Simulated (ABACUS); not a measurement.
**NiO: band-structure run (part 1 of 2)**

The run: band-structure run of NiO (Fm-3m, 2 atoms in the cell). Method and program: Kohn-Sham DFT of a periodic cell, revTPSS, SG15 ONCV 1.2 PBE, spin-polarised (ABACUS 3.10.1).

The structure derives from an entry of the Crystallography Open Database. It belongs to a series of runs on one base structure; here: bands on the converged density.

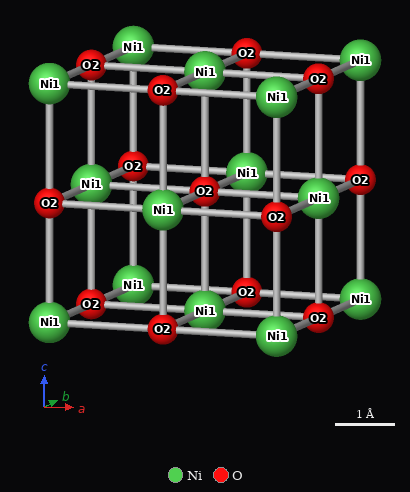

The structure (ball-and-stick view of the cell 4 times as large as that of the calculation, set on its symmetry axes, seen slightly off an axis; atoms are numbered from 1 in the order of the input). Near neighbours in the crystal (not all of them lie inside the picture): Ni has 6 O at 2.09 Å; O has 6 Ni at 2.09 Å.

## Input
```
INPUT_PARAMETERS
suffix              NiO
calculation         nscf
basis_type          pw
pseudo_dir          ./
symmetry            -1
dft_functional      MGGA_X_REVTPSS+MGGA_C_REVTPSS
ecutwfc             113.0
pseudo_rcut         10
nspin               2
nbands              23
ks_solver           dav
smearing_method     fd
smearing_sigma      0.00367493
scf_thr             1e-08
scf_nmax            100
mixing_type         broyden
mixing_beta         0.4
mixing_tau          1
init_chg            file
pw_diag_thr         1e-07
out_band            1
kpar                4
```

## File STRU
```
ATOMIC_SPECIES
Ni 58.6934 Ni_ONCV_PBE-1.2.upf
O 15.9990 O_ONCV_PBE-1.2.upf

LATTICE_CONSTANT
1.8897261246

LATTICE_VECTORS
0.0000000000 2.0859016414 2.0859016414
2.0859016414 0.0000000000 2.0859016414
2.0859016414 2.0859016414 0.0000000000

ATOMIC_POSITIONS
Cartesian

Ni
0.0
1
0.0000000000 0.0000000000 0.0000000000 1 1 1 mag 1

O
0.0
1
2.0859016414 2.0859016414 2.0859016414 1 1 1 mag 0
```

## File KPT
```
K_POINTS
12
Line
0.00000000 0.00000000 0.00000000 10 // G
0.50000000 0.00000000 0.50000000 10 // X
0.50000000 0.25000000 0.75000000 10 // W
0.37500000 0.37500000 0.75000000 10 // K
0.00000000 0.00000000 0.00000000 10 // G
0.50000000 0.50000000 0.50000000 10 // L
0.62500000 0.25000000 0.62500000 10 // U
0.50000000 0.25000000 0.75000000 10 // W
0.50000000 0.50000000 0.50000000 10 // L
0.37500000 0.37500000 0.75000000 1 // K
0.62500000 0.25000000 0.62500000 10 // U
0.50000000 0.00000000 0.50000000 1 // X
```

Run on 4 threads of Intel Xeon (Sapphire Rapids), 16 GiB of memory available, shared host.

Launch command:
```bash
OMP_NUM_THREADS=1 mpirun -np 4 abacus > log
```

## What the program printed
```
ABACUS v3.10.1

               Atomic-orbital Based Ab-initio Computation at UStc

 ------------------------------------------------------------------------------------

 READING GENERAL INFORMATION
                           global_out_dir = OUT.NiO/
                           global_in_card = INPUT
                               pseudo_dir = ./
                              orbital_dir =
                                    DSIZE = 4
                                    GSIZE = 1

 READING UNITCELL INFORMATION
                                    ntype = 2
                  lattice constant (Bohr) = 1.88973
              lattice constant (Angstrom) = 1

 READING ATOM TYPE 1
                               atom label = Ni
                      L=0, number of zeta = 1
                      L=1, number of zeta = 1
                      L=2, number of zeta = 1
             number of atom for this type = 1
               magnetization of element 1 = 1

 READING ATOM TYPE 2
                               atom label = O
                      L=0, number of zeta = 1
                      L=1, number of zeta = 1
                      L=2, number of zeta = 1
             number of atom for this type = 1
               magnetization of element 2 = 0

                        TOTAL ATOM NUMBER = 2
CARTESIAN COORDINATES ( UNIT =       1.889726124600 Bohr ).
    atom                   x                   y                   z     mag                  vx                  vy                  vz
tauc_Ni1            0.0000000000        0.0000000000        0.0000000000  1.0000        0.0000000000        0.0000000000        0.0000000000
tauc_O1            2.0859016414        2.0859016414        2.0859016414  0.0000        0.0000000000        0.0000000000        0.0000000000

                          Volume (Bohr^3) = 122.492
                             Volume (A^3) = 18.1514

 Lattice vectors: (Cartesian coordinate: in unit of a_0)
                   +0             +2.0859             +2.0859
              +2.0859                  +0             +2.0859
              +2.0859             +2.0859                  +0
 Reciprocal vectors: (Cartesian coordinate: in unit of 2 pi/a_0)
            -0.239704           +0.239704           +0.239704
            +0.239704           -0.239704           +0.239704
            +0.239704           +0.239704           -0.239704
 The esolver type has been set to : ksdft_pw

                PAO radial cut off (Bohr) = 10

 Read in pseudopotential file is Ni_ONCV_PBE-1.2.upf
                     pseudopotential type = NC
          exchange-correlation functional = PBE
                 nonlocal core correction = 0
                        valence electrons = 18
                                     lmax = 2
                           number of zeta = 0
                     number of projectors = 6
                           L of projector = 0
                           L of projector = 0
                           L of projector = 1
                           L of projector = 1
                           L of projector = 2
                           L of projector = 2
 XC functional updated to : MGGA_X_REVTPSS+MGGA_C_REVTPSS
          exchange-correlation functional = MGGA_X_REVTPSS+MGGA_C_REVTPSS
                PAO radial cut off (Bohr) = 10

 Read in pseudopotential file is O_ONCV_PBE-1.2.upf
                     pseudopotential type = NC
          exchange-correlation functional = PBE
                 nonlocal core correction = 0
                        valence electrons = 6
                                     lmax = 1
                           number of zeta = 0
                     number of projectors = 4
                           L of projector = 0
                           L of projector = 0
                           L of projector = 1
                           L of projector = 1
 XC functional updated to : MGGA_X_REVTPSS+MGGA_C_REVTPSS
          exchange-correlation functional = MGGA_X_REVTPSS+MGGA_C_REVTPSS
     initial pseudo atomic orbital number = 0
 The readin total magnetization is 1

 SETUP THE ELECTRONS NUMBER
            electron number of element Ni = 18
      total electron number of element Ni = 18
             electron number of element O = 6
       total electron number of element O = 6
            AUTOSET number of electrons:  = 24
                           occupied bands = 12
                                   NBANDS = 23
                                   NLOCAL = 18

%%%%%%%%%%%%%%%%%%%%%%%%%%%%%%%%%%%%%%%%%%%%%%%%%%%%%%%%%%%%%%%%%%%%%%%%%%%%%%%%%%%%%%%%%%%%%%%%%%%%%%%%%%
 Warning: the number of valence electrons in pseudopotential > 10 for Ni: [Ar] 3d8 4s2
 Pseudopotentials with additional electrons can yield (more) accurate outcomes, but may be less efficient.
 If you're confident that your chosen pseudopotential is appropriate, you can safely ignore this warning.
%%%%%%%%%%%%%%%%%%%%%%%%%%%%%%%%%%%%%%%%%%%%%%%%%%%%%%%%%%%%%%%%%%%%%%%%%%%%%%%%%%%%%%%%%%%%%%%%%%%%%%%%%%

 SETUP THE PLANE WAVE BASIS
 energy cutoff for charge/potential (unit:Ry) = 452
            fft grid for charge/potential = [ 40, 40, 40 ]
                        fft grid division = [ 1, 1, 1 ]
        big fft grid for charge/potential = [ 40, 40, 40 ]
                                     nbxx = 64000
                                     nrxx = 64000

 SETUP PLANE WAVES FOR CHARGE/POTENTIAL
                    number of plane waves = 19795
                         number of sticks = 955

 PARALLEL PW FOR CHARGE/POTENTIAL
     PROC   COLUMNS(POT)             PW
        1            955          19795
 --------------- sum -------------------
        1            955          19795
                            number of |g| = 239
                                  max |g| = 40.6804
                                  min |g| = 0

----------- Double Check Mixing Parameters Begin ------------
mixing_type: broyden
mixing_beta: 0.4
mixing_gg0: 1
mixing_gg0_min: 0.1
mixing_beta_mag: 1.6
mixing_gg0_mag: 0
mixing_ndim: 8
----------- Double Check Mixing Parameters End ------------

 SETUP K-POINTS
                                    nspin = 2
                                   nkstot = 102
K-POINTS DIRECT COORDINATES
 KPOINTS    DIRECT_X    DIRECT_Y    DIRECT_Z  WEIGHT
       1  0.00000000  0.00000000  0.00000000  1.0000
       2  0.05000000  0.00000000  0.05000000  1.0000
       3  0.10000000  0.00000000  0.10000000  1.0000
       4  0.15000000  0.00000000  0.15000000  1.0000
       5  0.20000000  0.00000000  0.20000000  1.0000
       6  0.25000000  0.00000000  0.25000000  1.0000
       7  0.30000000  0.00000000  0.30000000  1.0000
       8  0.35000000  0.00000000  0.35000000  1.0000
       9  0.40000000  0.00000000  0.40000000  1.0000
      10  0.45000000  0.00000000  0.45000000  1.0000
      11  0.50000000  0.00000000  0.50000000  1.0000
      12  0.50000000  0.02500000  0.52500000  1.0000
      13  0.50000000  0.05000000  0.55000000  1.0000
      14  0.50000000  0.07500000  0.57500000  1.0000
      15  0.50000000  0.10000000  0.60000000  1.0000
      16  0.50000000  0.12500000  0.62500000  1.0000
      17  0.50000000  0.15000000  0.65000000  1.0000
      18  0.50000000  0.17500000  0.67500000  1.0000
      19  0.50000000  0.20000000  0.70000000  1.0000
      20  0.50000000  0.22500000  0.72500000  1.0000
      21  0.50000000  0.25000000  0.75000000  1.0000
      22  0.48750000  0.26250000  0.75000000  1.0000
      23  0.47500000  0.27500000  0.75000000  1.0000
      24  0.46250000  0.28750000  0.75000000  1.0000
      25  0.45000000  0.30000000  0.75000000  1.0000
      26  0.43750000  0.31250000  0.75000000  1.0000
      27  0.42500000  0.32500000  0.75000000  1.0000
      28  0.41250000  0.33750000  0.75000000  1.0000
      29  0.40000000  0.35000000  0.75000000  1.0000
      30  0.38750000  0.36250000  0.75000000  1.0000
[... 72 further k points ...]

           k-point number in this process = 26
       minimum distributed K point number = 25
                             nks(nspin=2) = 52
                          nkstot(nspin=2) = 204

[... K-POINTS CARTESIAN COORDINATES: 52 rows ...]

[... K-POINTS DIRECT COORDINATES: 52 rows ...]

 SETUP PLANE WAVES FOR WAVE FUNCTIONS
     energy cutoff for wavefunc (unit:Ry) = 113
              fft grid for wave functions = [ 40, 40, 40 ]
                    number of plane waves = 3143
                         number of sticks = 283

 PARALLEL PW FOR WAVE FUNCTIONS
     PROC   COLUMNS(POT)             PW
        1            283           3143
 --------------- sum -------------------
        1            283           3143

 SETUP NONLOCAL PSEUDOPOTENTIALS IN PLANE WAVE BASIS
 Ni non-local projectors:
 projector 1 L=0
 projector 2 L=0
 projector 3 L=1
 projector 4 L=1
 projector 5 L=2
 projector 6 L=2
 O non-local projectors:
 projector 1 L=0
 projector 2 L=0
 projector 3 L=1
 projector 4 L=1
      TOTAL NUMBER OF NONLOCAL PROJECTORS = 26

 Init Non-Local PseudoPotential table :
 Init Non-Local-Pseudopotential done.

                                     npwx = 2517

 -------------------------------------------
 NONSELF-CONSISTENT
 -------------------------------------------
                                 init_chg = file
 try to read charge from file
 Read in the charge density: OUT.NiO//NiO-CHARGE-DENSITY.restart
 try to read kinetic energy density from file
 Read in the kinetic energy density: OUT.NiO//NiO-TAU-DENSITY.restart
```
